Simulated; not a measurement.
Run report: GeNH$_{4}$Br, geometry relaxation

- system: GeNH$_{4}$Br
- method: RKS PBE0-D4/def2-SVP

The input holds or restrains some coordinates. Figures and captions count atoms from 1; the log counts them from 0 in places.

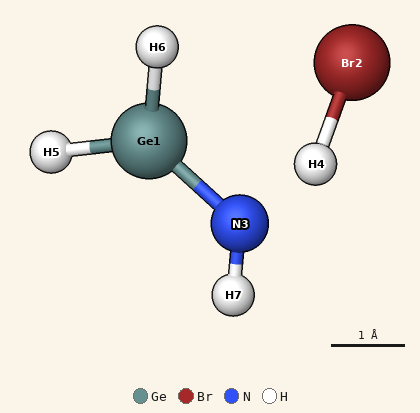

Fig. 1: The structure as given in the input (ball-and-stick view, seen on its broad side; atoms are numbered from 1 in the order of the input). Sticks mark near contacts.

### The input
```yaml
crystal:
  periodic: [false, false, false]
  atoms:
    - {symbol: Ge, position_ang: [-0.892500, -0.180200, 0.174100]}
    - {symbol: Br, position_ang: [1.658400, 1.438300, 1.017700]}
    - {symbol: N, position_ang: [0.489800, -0.581800, -0.739300]}
    - {symbol: H, position_ang: [1.385800, 0.255800, -0.070400]}
    - {symbol: H, position_ang: [-2.288000, 0.223100, -0.307100]}
    - {symbol: H, position_ang: [-0.837400, -0.398200, 1.659800]}
    - {symbol: H, position_ang: [0.483800, -0.757000, -1.734600]}
basis:
  gaussian: {orbitals: def2-SVP}
hamiltonian: {xc: pbe0, dispersion: d4}
relax: {f_tol: 0.04, max_steps: 150, escape_saddle: false, constraints: [{distance: [1, 3]}, {distance: [0, 1]}, {distance: [2, 3]}]}
```

Launch command:
```bash
dft run in.yaml --threads 4 --pin off --events-out ev --progress --plain --max-ram 9574MiB
```

### The program's output
```
Functional definition: PBE0
  name "PBE0"
  cite "Adamo & Barone, J. Chem. Phys. 110, 6158 (1999) doi:10.1063/1.478522"
  cite "Perdew, Burke & Ernzerhof, Phys. Rev. Lett. 77, 3865 (1996) doi:10.1103/PhysRevLett.77.3865"
  parent pbe
  parameter a = 0.25
  parameter kappa = 0.804
  parameter beta = 0.06672455060314922
  exchange = (1 - a)*pbe_x(kappa = kappa, mu = beta*pi^2/3) + a*exact_x
  correlation = pbe_c(beta = beta)
1052 factors; integrals over basis functions are off by at most 4.9e-4 eV
mean field evaluation 1: about -128077.6573 eV, gradient 5.7e1 eV
mean field evaluation 2: about -128039.5259 eV, gradient 1.2e2 eV
mean field evaluation 4: about -128084.3267 eV, gradient 7.4e0 eV
mean field evaluation 8: about -128084.4435 eV, gradient 3.6e-1 eV
mean field evaluation 16: about -128084.4437 eV, gradient 2.6e-5 eV
mean field -128084.44374660 eV, -4707.0164889335 hartree, gradient 2.6e-5 eV, S^2 0.000000; 0 other end points of the search recorded, 0 dependent functions left out
the calculation of the forces begins
reference -128084.44377131 eV, -4707.0164898416 hartree; 39, 39 occupied and 59, 59 virtual orbitals, 1052 factors
relax step   1: F+E_penalty+E_count = -128084.56836976 eV  Δ(F+E_penalty+E_count) = +0.000e0 eV  max|allowed force component| = 4.461e-1 eV/Å  Δτ_max = 0.0000 Å  (28 SCF iters, accepted)
  distance Br 1 - H 3 held at 1.629901 Å   reaction = -4.0347e-1 eV/Å
  distance Ge 0 - Br 1 held at 3.136605 Å   reaction = -2.6244e-2 eV/Å
  distance N 2 - H 3 held at 1.397074 Å   reaction = +7.2285e-1 eV/Å
these checks for a lower state are left out or cut short: starts, cluster_reference, orbital_swaps, neighbouring_geometries, increment
1052 factors; integrals over basis functions are off by at most 6.0e-4 eV
mean field -128084.49983837 eV, -4707.0185502681 hartree, gradient 7.0e-6 eV, S^2 0.000000; 0 other end points of the search recorded, 0 dependent functions left out
the calculation of the forces begins
reference -128084.49986295 eV, -4707.0185511712 hartree; 39, 39 occupied and 59, 59 virtual orbitals, 1052 factors
relax step   2: F+E_penalty+E_count = -128084.62426372 eV  Δ(F+E_penalty+E_count) = -5.589e-2 eV  max|allowed force component| = 4.879e-1 eV/Å  Δτ_max = 0.1233 Å  (31 SCF iters, accepted)
  distance Br 1 - H 3 held at 1.629901 Å   reaction = -5.2189e-1 eV/Å
  distance Ge 0 - Br 1 held at 3.136605 Å   reaction = -8.2493e-2 eV/Å
  distance N 2 - H 3 held at 1.397074 Å   reaction = +5.6663e-1 eV/Å
these checks for a lower state are left out or cut short: starts, cluster_reference, orbital_swaps, neighbouring_geometries, increment
1052 factors; integrals over basis functions are off by at most 6.0e-4 eV
mean field -128084.51070886 eV, -4707.0189497509 hartree, gradient 6.1e-5 eV, S^2 0.000000; 0 other end points of the search recorded, 0 dependent functions left out
the calculation of the forces begins
reference -128084.51073341 eV, -4707.0189506532 hartree; 39, 39 occupied and 59, 59 virtual orbitals, 1052 factors
relax step   3: F+E_penalty+E_count = -128084.63508734 eV  Δ(F+E_penalty+E_count) = -1.082e-2 eV  max|allowed force component| = 1.851e-1 eV/Å  Δτ_max = 0.0351 Å  (27 SCF iters, accepted)
  distance Br 1 - H 3 held at 1.629901 Å   reaction = -5.1365e-1 eV/Å
  distance Ge 0 - Br 1 held at 3.136605 Å   reaction = -6.9403e-2 eV/Å
  distance N 2 - H 3 held at 1.397074 Å   reaction = +6.9420e-1 eV/Å
these checks for a lower state are left out or cut short: starts, cluster_reference, orbital_swaps, neighbouring_geometries, increment
1052 factors; integrals over basis functions are off by at most 6.0e-4 eV
mean field evaluation 32: about -128084.5155 eV, gradient 8.6e-2 eV
mean field -128084.51554354 eV, -4707.0191274223 hartree, gradient 6.4e-5 eV, S^2 0.000000; 0 other end points of the search recorded, 0 dependent functions left out
the calculation of the forces begins
reference -128084.51556808 eV, -4707.0191283239 hartree; 39, 39 occupied and 59, 59 virtual orbitals, 1052 factors
relax step   4: F+E_penalty+E_count = -128084.63989433 eV  Δ(F+E_penalty+E_count) = -4.807e-3 eV  max|allowed force component| = 5.152e-2 eV/Å  Δτ_max = 0.0300 Å  (27 SCF iters, accepted)
  distance Br 1 - H 3 held at 1.629901 Å   reaction = -5.2452e-1 eV/Å
  distance Ge 0 - Br 1 held at 3.136605 Å   reaction = -1.7297e-2 eV/Å
  distance N 2 - H 3 held at 1.397074 Å   reaction = +7.1731e-1 eV/Å
these checks for a lower state are left out or cut short: starts, cluster_reference, orbital_swaps, neighbouring_geometries, increment
1052 factors; integrals over basis functions are off by at most 6.0e-4 eV
mean field -128084.51677926 eV, -4707.0191728342 hartree, gradient 6.5e-5 eV, S^2 0.000000; 0 other end points of the search recorded, 0 dependent functions left out
the calculation of the forces begins
reference -128084.51680381 eV, -4707.0191737363 hartree; 39, 39 occupied and 59, 59 virtual orbitals, 1052 factors
relax step   5: F+E_penalty+E_count = -128084.64103996 eV  Δ(F+E_penalty+E_count) = -1.146e-3 eV  max|allowed force component| = 3.298e-2 eV/Å  Δτ_max = 0.0350 Å  (27 SCF iters, accepted)
  distance Br 1 - H 3 held at 1.629901 Å   reaction = -5.6188e-1 eV/Å
  distance Ge 0 - Br 1 held at 3.136605 Å   reaction = +2.8896e-2 eV/Å
  distance N 2 - H 3 held at 1.397074 Å   reaction = +6.4628e-1 eV/Å
```

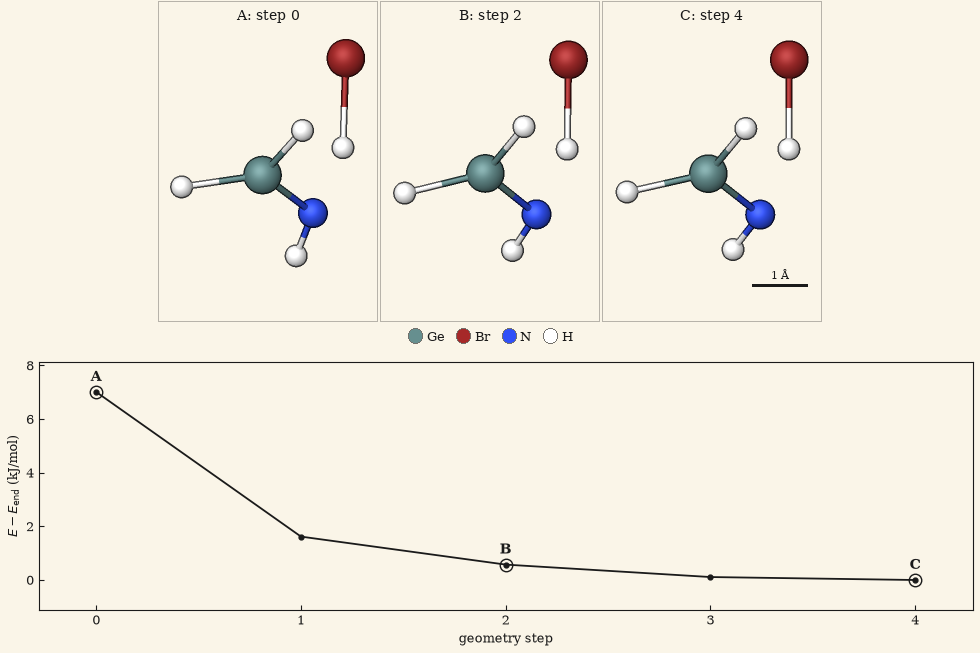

Fig. 2: Frames of the restrained relaxation (ball-and-stick view, seen at a tilt) above the curves, on which the letters mark them (the first geometry is step 0 here and step 1 in the log).

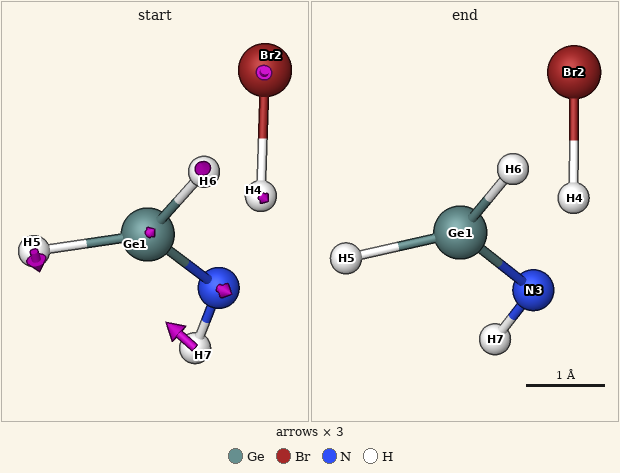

Fig. 3: Before (left) and after (right) the restrained relaxation, at one scale (ball-and-stick view, seen at a tilt). The pink arrows give the displacements, magnified 3 times. After 4 geometry steps the energy has fallen by 7.01 kJ/mol. Largest force component: 0.45 eV/Å at the start, 0.033 eV/Å at the end. H7 moves most after the best rigid fit: 0.17 Å. Largest moves by element: H 0.17 Å, Br 0.08 Å, N 0.08 Å, Ge 0.05 Å. Distances before and after: Ge1–N3 1.705 → 1.727 Å, Ge1–H6 1.503 → 1.521 Å, N3–H7 1.011 → 1.021 Å, Ge1–H5 1.530 → 1.539 Å. Among the angles that change: Ge1–N3–H7 124.3° → 116.3°, N3–Ge1–H5 129.3° → 123.6°, H5–Ge1–H6 112.5° → 115.4°. (Atoms are counted from 1 in the order of the input.)

```
1052 factors; integrals over basis functions are off by at most 6.0e-4 eV
mean field -128084.51677926 eV, -4707.0191728342 hartree, gradient 6.5e-5 eV, S^2 0.000000; 1 other end points of the search recorded, 0 dependent functions left out
the calculation of the forces begins
reference -128084.51680381 eV, -4707.0191737363 hartree; 39, 39 occupied and 59, 59 virtual orbitals, 1052 factors
Total energy: -128084.64106451 eV, -4707.0237402327 hartree
Atom 0 at    -0.877492    -0.186858     0.218758 Å, force    -0.002430     0.013742     0.039672 eV/Å
Atom 1 at     1.693706     1.456335     0.944807 Å, force     0.067360     0.410091     0.332347 eV/Å
Atom 2 at     0.504694    -0.654289    -0.705464 Å, force     0.426072     0.371817     0.286998 eV/Å
Atom 3 at     1.394146     0.206158    -0.057141 Å, force    -0.524206    -0.832770    -0.655005 eV/Å
Atom 4 at    -2.236637     0.176490    -0.405736 Å, force     0.001571     0.006412    -0.002221 eV/Å
Atom 5 at    -0.887867    -0.395864     1.725744 Å, force     0.008576     0.009776    -0.002296 eV/Å
Atom 6 at     0.409349    -0.601972    -1.720769 Å, force     0.023056     0.020932     0.000505 eV/Å
Dipole moment:    -0.937791    -0.363766    -0.309282 e Å
```

### Trajectory as extended XYZ (Å, eV, eV/Å), 5 frames, from step=1 to step=5
```
7
Properties=species:S:1:pos:R:3:forces:R:3 step=1 energy=-128084.56837
Ge   -0.8925   -0.1802    0.1741   -0.2670   0.2337   0.2963
Br    1.6584    1.4383    1.0177    0.0768   0.3581   0.2480
N     0.4898   -0.5818   -0.7393    0.9096   0.0520   0.2502
H     1.3858    0.2558   -0.0704   -0.5236  -0.7809  -0.5328
H    -2.2880    0.2231   -0.3071   -0.1106  -0.0500  -0.2820
H    -0.8374   -0.3982    1.6598    0.0251  -0.0080   0.3960
H     0.4838   -0.7570   -1.7346   -0.1103   0.1951  -0.3759
7
Properties=species:S:1:pos:R:3:forces:R:3 step=2 energy=-128084.62426
Ge   -0.8882   -0.1820    0.2016   -0.3010   0.1094   0.0791
Br    1.6831    1.4377    0.9786    0.1078   0.3734   0.3226
N     0.4830   -0.6221   -0.7305    0.7124   0.2048  -0.1286
H     1.3733    0.1939   -0.0282   -0.4529  -0.7290  -0.7315
H    -2.2779    0.1620   -0.3732    0.0650  -0.0357  -0.0202
H    -0.8352   -0.3511    1.7119   -0.0170  -0.0173  -0.0093
H     0.4618   -0.6384   -1.7600   -0.1143   0.0944   0.4879
7
Properties=species:S:1:pos:R:3:forces:R:3 step=3 energy=-128084.63509
Ge   -0.8889   -0.1733    0.2109   -0.1279  -0.0027   0.0096
Br    1.6960    1.4337    0.9686    0.1161   0.4177   0.3397
N     0.4847   -0.6308   -0.7199    0.6334   0.3300   0.1745
H     1.3869    0.1947   -0.0443   -0.5396  -0.7947  -0.6822
H    -2.2708    0.1449   -0.3939    0.0431   0.0077   0.0123
H    -0.8534   -0.3565    1.7213   -0.0202   0.0061  -0.0318
H     0.4455   -0.6127   -1.7425   -0.1049   0.0359   0.1779
7
Properties=species:S:1:pos:R:3:forces:R:3 step=4 energy=-128084.63989
Ge   -0.8837   -0.1827    0.2173   -0.0126   0.0038  -0.0263
Br    1.6967    1.4385    0.9602    0.1031   0.4239   0.3370
N     0.4945   -0.6432   -0.7138    0.5104   0.3814   0.3734
H     1.3927    0.2000   -0.0549   -0.5475  -0.8229  -0.6552
H    -2.2515    0.1508   -0.4058    0.0049   0.0105   0.0136
H    -0.8711   -0.3652    1.7272   -0.0075  -0.0081  -0.0127
H     0.4224   -0.5983   -1.7300   -0.0508   0.0114  -0.0298
7
Properties=species:S:1:pos:R:3:forces:R:3 step=5 energy=-128084.64104
Ge   -0.8775   -0.1869    0.2188   -0.0024   0.0137   0.0397
Br    1.6937    1.4563    0.9448    0.0674   0.4101   0.3323
N     0.5047   -0.6543   -0.7055    0.4261   0.3718   0.2870
H     1.3941    0.2062   -0.0571   -0.5242  -0.8328  -0.6550
H    -2.2366    0.1765   -0.4057    0.0016   0.0064  -0.0022
H    -0.8879   -0.3959    1.7257    0.0086   0.0098  -0.0023
H     0.4093   -0.6020   -1.7208    0.0231   0.0209   0.0005
```

### Results in brief

```csv
quantity,value
outcome,converged under the restraints of the input
total energy,−128084.6411 eV
mean-field energy,−128084.5168 eV
dispersion energy,−0.1243 eV
SCF solution under orbital rotations,stable
"largest force (length of the vector) at the end, held atoms and coordinates included",1.182 eV/Å
dipole moment,5.05 D
hardware,"4 threads of AMD EPYC, 31 GiB of memory available, shared host"
wall time,3.1 s (CPU time 10 s)
peak memory,0.25 GiB
```
